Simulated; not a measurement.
# NaTaO3 (Pnma): the LDA gap against the k mesh of the density

Aim: see how gap, energy and time of NaTaO3 (Pnma) follow the k mesh of the density.

Program: an electronic-structure code. Level of theory: DFT, LDA, plane waves, PAW. Results are calculated unless marked as measured.

## Step 1: Starting point

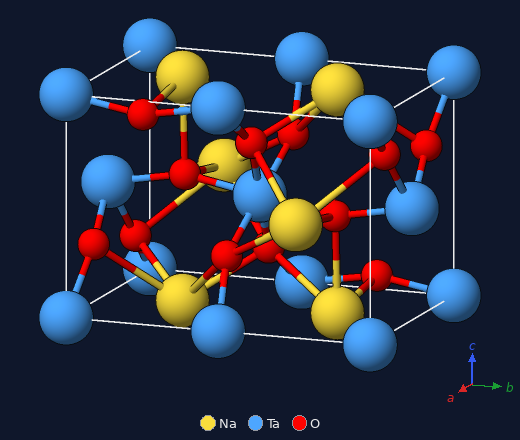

The starting structure, seen slightly off an axis (sodium yellow, tantalum blue, oxygen red). Bonds to atoms that aren't drawn are left out. Some periodic images of atoms are drawn too.

The cell and positions come from the Crystallography Open Database and are kept as given unless a step says otherwise. Spin-orbit coupling is left out unless a step names it. The default PAW set here is soft_2. Its files were made with PBE.

## Step 2: k mesh of the density: 2×2×2

Input file input.yaml:

```yaml
crystal:
  lattice:
    - [5.5212, 0.0, 0.0]
    - [0.0, 7.789, 0.0]
    - [0.0, 0.0, 5.4768]
  atoms:
    - { symbol: Na, position: [0.518, 0.25, 0.0023] }
    - { symbol: Na, position: [0.482, 0.75, 0.9977] }
    - { symbol: Na, position: [0.982, 0.75, 0.5023] }
    - { symbol: Na, position: [0.018, 0.25, 0.4977] }
    - { symbol: Ta, position: [0.0, 0.0, 0.0] }
    - { symbol: Ta, position: [0.0, 0.5, 0.0] }
    - { symbol: Ta, position: [0.5, 0.0, 0.5] }
    - { symbol: Ta, position: [0.5, 0.5, 0.5] }
    - { symbol: O, position: [0.9899, 0.25, 0.9384] }
    - { symbol: O, position: [0.0101, 0.75, 0.0616] }
    - { symbol: O, position: [0.5101, 0.75, 0.4384] }
    - { symbol: O, position: [0.4899, 0.25, 0.5616] }
    - { symbol: O, position: [0.2845, 0.031, 0.2143] }
    - { symbol: O, position: [0.7155, 0.531, 0.7857] }
    - { symbol: O, position: [0.2155, 0.969, 0.7143] }
    - { symbol: O, position: [0.7845, 0.469, 0.2857] }
    - { symbol: O, position: [0.7155, 0.969, 0.7857] }
    - { symbol: O, position: [0.2845, 0.469, 0.2143] }
    - { symbol: O, position: [0.7845, 0.031, 0.2857] }
    - { symbol: O, position: [0.2155, 0.531, 0.7143] }
kpoints:
  mp_grid: { grid: [2, 2, 2] }
  band_path:
    path:
      - [0.0, 0.0, 0.0]
      - [0.5, 0.0, 0.0]
      - [0.5, 0.5, 0.0]
      - [0.0, 0.5, 0.0]
      - [0.0, 0.0, 0.5]
      - [0.5, 0.0, 0.5]
      - [0.5, 0.5, 0.5]
      - [0.0, 0.5, 0.5]
    npoints: 1
hamiltonian:
  xc: lda
scf:
  occupations: { method: fixed }
  n_extra_bands: 10
output:
  eigenvalues: true
```

Command:

```bash
> dft run input.yaml --threads 24 --pin off --max-ram 82944MiB --backend cuda --events-out ev --progress --plain --runs-dir out --devices 1 --max-vram 78GiB
```

Numbers of over 12 decimals in the logs are rounded to 6 here.

Log:

```text
scf.n_extra_bands = 10 over 80 filled bands (N_el = 160.0): the run solves 90 bands
GPUs: using 1 of 1 available (devices: 1).
Engine: dft, aarch64-unknown-linux-gnu
Pseudopotentials: kind: paw
Pseudopotential: Na, paw, valence charge 9, recommended cutoff 420 eV (normal), Na.paw
Pseudopotential: Ta, paw, valence charge 13, recommended cutoff 420 eV (normal), Ta.paw
Pseudopotential: O, paw, valence charge 6, recommended cutoff 420 eV (normal), O.paw
Functional definition: SPW92
  exchange = slater_x
  correlation = pw_c
device memory: the entry about to start is reckoned to put 14.1 GiB on a device that reports 180.7 GiB free (of which the cap on the GPU budget leaves the run 78.0 GiB)
GPU FFT provider: cuFFT
GPU libraries: cuBLAS 13.8.1, cuFFT 12.4.0, cuSOLVER 12.3.2
GPU matrix products: emulated (plane waves: as basis.precision tells), large ones in fixed point in workspaces of 1.00 GiB
Crystal: 20 atoms, lattice volume = 235.528 Å³
Basis set: ecut = 420 eV, 4555 PW (Γ)
Bands: 90, of which v1, the nominal top of the filled ones, is band 80 counted from 1 (79 counted from 0)
Symmetry: 8 space group operations
Space group: Pnma (ITA 62), of the structure as read, at distance tolerance 6.2e-5 Å
k-points: 8
Non-local potential: Na, projectors of the file, l = 0: 3, l = 1: 2, l = 2: 1
Non-local potential: Ta, projectors of the file, l = 0: 3, l = 1: 2, l = 2: 2, l = 3: 1
Non-local potential: O, projectors of the file, l = 0: 2, l = 1: 2, l = 2: 1
PAW form: soft (Blöchl's): semilocal exchange-correlation on the pseudo side does not see the compensation charge
PAW frozen core: Na, regenerated for the run's functional, and the local potential with it (the file was generated under x = pbe(κ = 0.804, μ = 0.219515), c = pbe(β = 0.066725))
PAW frozen core: Ta, regenerated for the run's functional, and the local potential with it (the file was generated under x = pbe(κ = 0.804, μ = 0.219515), c = pbe(β = 0.066725))
PAW frozen core: O, regenerated for the run's functional, and the local potential with it (the file was generated under x = pbe(κ = 0.804, μ = 0.219515), c = pbe(β = 0.066725))
PAW one-centre angular grid: Na, 110 points (default); XC on 64 Gauss nodes
PAW one-centre angular grid: Ta, 590 points (default); XC on 64 Gauss nodes
PAW one-centre angular grid: O, 110 points (default); XC on 64 Gauss nodes
Initial density: superposition of atomic densities (neutral atoms: chi_scale 0, normalization atom), corrected by the library's trained network
Initial wavefunctions: pseudopotential atomic-orbital guess
GPU buffer pool allocated for 86400 grid points (all kernels)
GPU transforms: local potential and band sums: pruned to the plane-wave sphere, on 40×54×40
Functional: x = slater, c = lda
SCF iter   1: F=—  HF=-51284.005425 eV  |F-HF|=—  |Δ(HF+E_count)|=         —  Δρ=1.87e-2  dr2=7.49e-1  ethr=1.77e-3  ⟨swp⟩=4.5  Hψ=2585  notcnv=0  defer=54
preconditioner: auto → Resta (q_TF=auto, 2.558 Å⁻¹)  ε∞=4.9  [insulator: Δε(μ)=2.254 eV  Ē_g=13.347 eV  n_scr=62 (ndim 8)  ℏωp=26.5 eV  f_vac=0.021  ε∞_Penn≈4.9]
SCF iter   2: F=—  HF=-51283.821444 eV  |F-HF|=—  |Δ(HF+E_count)|=   1.84e-1  Δρ=5.55e-3  dr2=3.35e-2  ethr=4.68e-4  ⟨swp⟩=2.0  Hψ=1205  notcnv=0  defer=50
SCF iter   3: F=—  HF=-51283.812452 eV  |F-HF|=—  |Δ(HF+E_count)|=   8.99e-3  Δρ=2.13e-3  dr2=6.91e-3  ethr=2.10e-5  ⟨swp⟩=2.0  Hψ=1084  notcnv=0  defer=58
SCF iter   4: F=—  HF=-51283.810862 eV  |F-HF|=—  |Δ(HF+E_count)|=   1.59e-3  Δρ=5.74e-4  dr2=6.46e-4  ethr=4.32e-6  ⟨swp⟩=2.2  Hψ=975  notcnv=0  defer=60
SCF iter   5: F=—  HF=-51283.810091 eV  |F-HF|=—  |Δ(HF+E_count)|=   7.70e-4  Δρ=2.20e-4  dr2=1.07e-4  ethr=4.04e-7  ⟨swp⟩=2.0  Hψ=1174  notcnv=0  defer=30
SCF iter   6: F=—  HF=-51283.810077 eV  |F-HF|=—  |Δ(HF+E_count)|=   1.48e-5  Δρ=8.73e-5  dr2=1.95e-5  ethr=6.71e-8  ⟨swp⟩=2.0  Hψ=1070  notcnv=0  defer=26
SCF iter   7: F=—  HF=-51283.810647 eV  |F-HF|=—  |Δ(HF+E_count)|=   5.70e-4  Δρ=2.03e-5  dr2=1.33e-6  ethr=1.22e-8  ⟨swp⟩=2.1  Hψ=980  notcnv=0  defer=26
SCF iter   8: F=-51283.810646 eV  HF=-51283.810646 eV  |F-HF|=1.26e-8  |Δ(HF+E_count)|=   3.74e-7  Δρ=2.73e-6  dr2=2.51e-8  ethr=6.25e-11  ⟨swp⟩=8.5  Hψ=2650  notcnv=0
SCF 1 converged in 8 iterations: F = -51283.810646 eV  dr2 = 2.51e-8
[...]
device memory: the entry about to start is reckoned to put 10.2 GiB on a device that reports 175.7 GiB free (of which the cap on the GPU budget leaves the run 78.0 GiB)
NSCF: frozen V_eff on 8 k-points
SCF converged after 8 iterations
Free energy (F): -51283.810646 eV
Harris-Foulkes:  -51283.810646 eV  (|F-HF|=1.26e-8)
Internal energy: -51283.810646 eV  (E = F + TS)
E sigma→0 (E₀):  -51283.810646 eV
Fermi energy:    7.526453 eV
--- Per-component energies (eV) ---
  E_band       = -1601.731819
  E_kinetic    = 4030.723195
  E_local      = -11554.393542  (includes V_loc(G=0)·N_el)
  E_nonlocal   = 1144.755371
  E_hartree    = 3992.457980
  E_xc         = -1887.830631
  E_vxc        = -2130.828363  (∫ρ·V_xc dr)
  E_paw        = -35341.599564  (= ΣΔE_a)
  E_vpaw       = -1076.924570  (= ΣTr[D̂ρ^β])
  E_aug_tail   = 0.029844  (compensation charges beyond the density's cutoff)
  E_ewald      = -11670.715527
  E_core_change = 2.762229  (= ΣΔE_core)
  E_smearing   = -0.000000  (= −TS)
  E_closure    = -0.000000  (closes the sum)
  Σ components = -51283.810646   (vs F -51283.810646, Δ=0.00e0)
--- Band table (eV; the first three rows and the last of 8) ---
  k-point 0: bands = [... 76 lower, 7.3340, 7.4066, 7.4703, 7.5265, 10.0800, 10.0810, 10.1661, 10.2408, ... 6 higher]
  k-point 1: bands = [... 76 lower, 7.0684, 7.0684, 7.2104, 7.2104, 11.5365, 11.5365, 11.5655, 11.5655, ... 6 higher]
  k-point 2: bands = [... 76 lower, 7.1071, 7.1071, 7.4640, 7.4640, 10.1837, 10.1837, 11.4555, 11.4555, ... 6 higher]
  k-point 7: bands = [... 76 lower, 7.1045, 7.1045, 7.1045, 7.1045, 11.5375, 11.5375, 11.5375, 11.5375, ... 6 higher]
```

It took 1.2 s on 1 × NVIDIA GB200 (shared by 2 runs) with 24 threads of Arm Neoverse V2, shared host; peak memory 1.1 GiB; 2.7 s of CPU time.

This step gave:

| Property | Result |
| --- | --- |
| gap | 2.554 eV |
| valence top at | Γ |
| conduction bottom at | Γ |
| least direct gap | 2.554 eV |

The gap is direct, at Γ.

## Step 3: k mesh of the density: 4×4×4 (the default)

Changes to input.yaml since step 2:

```diff
@@ -27,14 +27,10 @@
 kpoints:
-  mp_grid: { grid: [2, 2, 2] }
+  mp_grid: { grid: [4, 4, 4] }
   band_path:
     path:
-      - [0.0, 0.0, 0.0]
-      - [0.5, 0.0, 0.0]
-      - [0.5, 0.5, 0.0]
-      - [0.0, 0.5, 0.0]
-      - [0.0, 0.0, 0.5]
-      - [0.5, 0.0, 0.5]
-      - [0.5, 0.5, 0.5]
-      - [0.0, 0.5, 0.5]
-    npoints: 1
+      - [[0.0, 0.0, 0.0], [0.5, 0.0, 0.0], [0.5, 0.5, 0.0], [0.0, 0.5, 0.0], [0.0, 0.0, 0.0], [0.0, 0.0, 0.5], [0.5, 0.0, 0.5], [0.5, 0.5, 0.5], [0.0, 0.5, 0.5], [0.0, 0.0, 0.5]]
+      - [[0.5, 0.0, 0.0], [0.5, 0.0, 0.5]]
+      - [[0.0, 0.5, 0.0], [0.0, 0.5, 0.5]]
+      - [[0.5, 0.5, 0.0], [0.5, 0.5, 0.5]]
+    npoints: 10
 hamiltonian:
@@ -42,3 +38,3 @@
 scf:
-  occupations: { method: fixed }
+  occupations: { method: fermi_dirac, width: 0.02 }
   n_extra_bands: 10
```

Log:

```text
[...]
GPUs: using 1 of 1 available (devices: 1).
[...]
GPU FFT provider: cuFFT
GPU libraries: cuBLAS 13.8.1, cuFFT 12.4.0, cuSOLVER 12.3.2
[...]
Crystal: 20 atoms, lattice volume = 235.528 Å³
Basis set: ecut = 420 eV, 4555 PW (Γ)
Bands: 90, of which v1, the nominal top of the filled ones, is band 80 counted from 1 (79 counted from 0)
[... 1 set-up line as in the run before ...]
[...]
--- Band table (eV; the first three rows and the last of 27) ---
  k-point 0: bands = [... 76 lower, 7.3158, 7.3738, 7.4426, 7.5119, 10.1026, 10.1028, 10.1904, 10.2655, ... 6 higher]
  k-point 1: bands = [... 76 lower, 7.2866, 7.3283, 7.3639, 7.4688, 10.5679, 10.6127, 10.9265, 10.9945, ... 6 higher]
  k-point 2: bands = [... 76 lower, 7.0386, 7.0386, 7.1944, 7.1944, 11.5508, 11.5508, 11.5778, 11.5778, ... 6 higher]
  k-point 26: bands = [... 76 lower, 7.0919, 7.0919, 7.0919, 7.0919, 11.5557, 11.5557, 11.5557, 11.5557, ... 6 higher]
[key lines of the parts left out:]
SCF converged after 8 iterations
Free energy (F): -51284.068298 eV
Fermi energy:    8.808134 eV
```

Elapsed: 2.7 s, on 1 × NVIDIA GB200 (shared by 2 runs) with 24 threads; peak memory 1.1 GiB.

Numbers from this step:

| Quantity | Value |
| --- | --- |
| gap | 2.591 eV |
| valence top at | Γ |
| conduction bottom at | Γ |
| least direct gap | 2.591 eV |

The gap is 2.591 eV, +0.037 eV from the run before at this level.

## Step 4: k mesh of the density: 6×4×6

input.yaml, the sections that differ from step 3:

```yaml
kpoints:
  mp_grid: { grid: [6, 4, 6] }
  band_path:
    path:
      - [0.0, 0.0, 0.0]
      - [0.5, 0.0, 0.0]
      - [0.5, 0.5, 0.0]
      - [0.0, 0.5, 0.0]
      - [0.0, 0.0, 0.5]
      - [0.5, 0.0, 0.5]
      - [0.5, 0.5, 0.5]
      - [0.0, 0.5, 0.5]
    npoints: 1
scf:
  occupations: { method: fixed }
  n_extra_bands: 10
# crystal, hamiltonian, output: as in step 3
```

Log:

```text
[...]
GPUs: using 1 of 1 available (devices: 1).
[...]
GPU FFT provider: cuFFT
GPU libraries: cuBLAS 13.8.1, cuFFT 12.4.0, cuSOLVER 12.3.2
[...]
Crystal: 20 atoms, lattice volume = 235.528 Å³
Basis set: ecut = 420 eV, 4555 PW (Γ)
Bands: 90, of which v1, the nominal top of the filled ones, is band 80 counted from 1 (79 counted from 0)
[... 1 set-up line as in the run before ...]
[...]
--- Band table (eV; the first three rows and the last of 48) ---
  k-point 0: bands = [... 76 lower, 7.3155, 7.3730, 7.4420, 7.5117, 10.1030, 10.1032, 10.1908, 10.2659, ... 6 higher]
  k-point 1: bands = [... 76 lower, 7.3234, 7.3681, 7.4175, 7.5000, 10.3222, 10.3571, 10.5586, 10.6202, ... 6 higher]
  k-point 2: bands = [... 76 lower, 7.2119, 7.2481, 7.2728, 7.4099, 10.8723, 10.9177, 11.3468, 11.4211, ... 6 higher]
  k-point 47: bands = [... 76 lower, 7.0917, 7.0917, 7.0917, 7.0917, 11.5561, 11.5561, 11.5561, 11.5561, ... 6 higher]
[key lines of the parts left out:]
SCF converged after 8 iterations
Free energy (F): -51284.070252 eV
Fermi energy:    7.511717 eV
```

Wall time 1.7 s (1 × NVIDIA GB200 (shared by 2 runs) with 24 threads); peak memory 1.1 GiB.

This step gave:

| Item | Value |
| --- | --- |
| gap | 2.591 eV |
| valence top at | Γ |
| conduction bottom at | Γ |
| least direct gap | 2.591 eV |

The gap is 2.591 eV, +0.001 eV from the run before at this level.

## Step 5: The series

Differences are against the last row; a negative gap means that bands overlap, and a run with a band path holds that path's time. Times are wall times on 1 × NVIDIA GB200 (shared by 2 runs) with 24 threads of Arm Neoverse V2, shared host, good to a factor of about two.

```csv
k mesh of the density,gap (eV),direct gap (eV),gap error (eV),energy error (meV/atom),irreducible k,time
2×2×2,2.554,2.554,−0.038,+13.0,8,1.2 s
4×4×4,2.591,2.591,−0.001,+0.1,27,2.7 s
6×4×6,2.591,2.591,+0.000,+0.0,48,1.7 s
```

## Step 6: What came out

```yaml
2x2x2: 2.554 eV
4x4x4: 2.591 eV
6x4x6: 2.591 eV
```

What this shows: The gap holds to 0.02 eV from 4×4×4 on. At 2×2×2 the gap is off by −0.038 eV and the energy by +13 meV/atom. The gap is read over the mesh and added points near the edges, so meshes differ mainly through the density and, for a hybrid, the exchange operator.

[Paths, hosts, dates, memory and timing lines, banners, echoed tables and standing remarks are left out of the program output.]

[Logs are printed without paths, hosts, clocks, repeated set-up lines and the standing remarks that a program may print on its own settings, such as how far it seeks lower states.]

[Runs of the session that timed out or met a known fault of the program may be left out.]

[Cells called generated may have been cut or substituted from an entry of the Crystallography Open Database or the Materials Project.]

[Hosts, paths, dates, database ids (printed as entryN), source tags and the programs' standing remarks are cut or masked in the printed files.]
